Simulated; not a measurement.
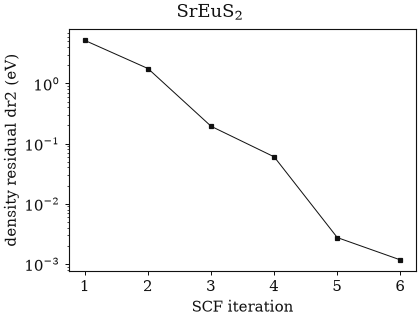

The plot shows the SCF iterations of a calculation: density residual dr2.

Program: an electronic-structure code.

```
crystal:
  lattice:
    - [2.1124919812, 1.219647814, 6.9067893365]
    - [-2.1124919812, 1.219647814, 6.9067893365]
    - [0.0, -2.4392956281, 6.9067893365]
  atoms:
    - { symbol: Eu, position: [0.0, 0.0, 0.0], spin: 7.54, spin_axis: [1.0, 0.0, 0.0] }
    - { symbol: S, position: [0.74804566, 0.74804566, 0.74804566] }
    - { symbol: S, position: [0.25195434, 0.25195434, 0.25195434] }
    - { symbol: Sr, position: [0.5, 0.5, 0.5] }
basis:
  ecutwfc: 420
  ecutrho_ratio: 4
kpoints:
  mp_grid: { grid: [6, 6, 6] }
hamiltonian:
  xc: lda
  hubbard: { sites: [{ species: Eu, l: f, u_eff: 7.0 }] }
scf:
  occupations: { method: gaussian, width: 0.05 }
  lower_state_search: "off"
output:
  forces: true
  stress: false
  eigenvalues: true
  populations: true
  hubbard: { sites: [{ species: Eu, l: f }] }
magnetization:
  noncollinear: true
  spin_orbit: false
  spin_spiral: { q: [0.375, 0.375, 0.375] }
```

Run as:
```bash
dft run input.yaml --threads 4 --pin off --max-ram 9216MiB --backend cpu --events-out ev --progress --plain --runs-dir out
```

**Was self-consistency reached?**

It was still iterating, at step 6, when the time limit ended it. The residual is still falling at the last step (down to 1.2 × 10⁻³). From the first spectrum the program read the system as an insulator and chose the Resta preconditioner.

**Read the residual at the first and at the last step drawn.**

It starts near 5 and ends near 1.2 × 10⁻³ eV.

Timing: a run of the LDA+U single point behind this (4 atoms in its input) was stopped at its time limit after 86 s of wall time on 4 threads of Arm Neoverse V1, with a peak memory of 2.8 GiB. The host was shared, and the program was a development build.
